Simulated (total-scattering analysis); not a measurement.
# From S(Q) to G(r): range and window, shown on amorphous CdTe

Amorphous CdTe at 300 K, in a periodic box of 1000 atoms; classical molecular dynamics, Stillinger-Weber II-VI potential (Zhou et al., Phys. Rev. B 88, 085309 (2013)). The density is 5.65 g/cm³. All curves are averages over 8.0 ps. How it was made: 1000 atoms placed at random at 6.23 g/cm³, melted at 2600 K for 8 ps, cooled at 100 K/ps. So fast a quench leaves no time for crystals.

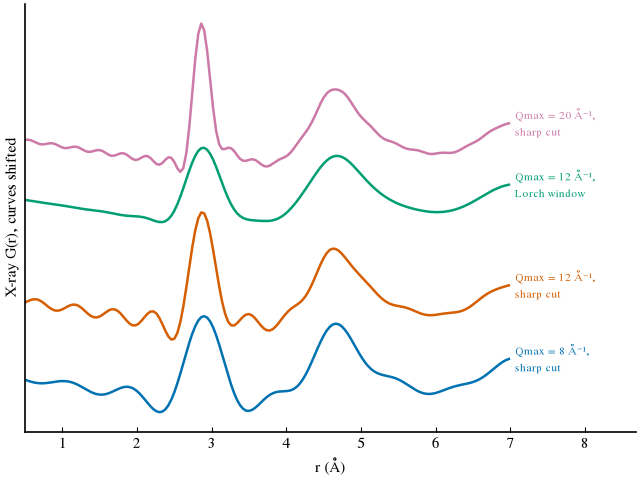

G(r) is the sine transform of Q(S(Q) − 1), and S(Q) is only known up to some Qmax. With a sharp cut and a larger Qmax narrow peaks get sharper: the one at 2.86 Å rises from 1.8 Å⁻² at 8 Å⁻¹ to 3.5 Å⁻² at 20 Å⁻¹. A sharp cut also leaves ripples where there are no pairs, well below the first peak at 2.86 Å. A Lorch window, which fades S(Q) − 1 out towards Qmax, takes most of them away and widens the peaks in return.

Unless a measurement is named, the values are calculated.

Cost of the run (LAMMPS, dynamics of 71193 steps in all, CdTe, 1000 atoms): 2.7 min of wall time on 1 thread of Arm Neoverse V1, shared host.
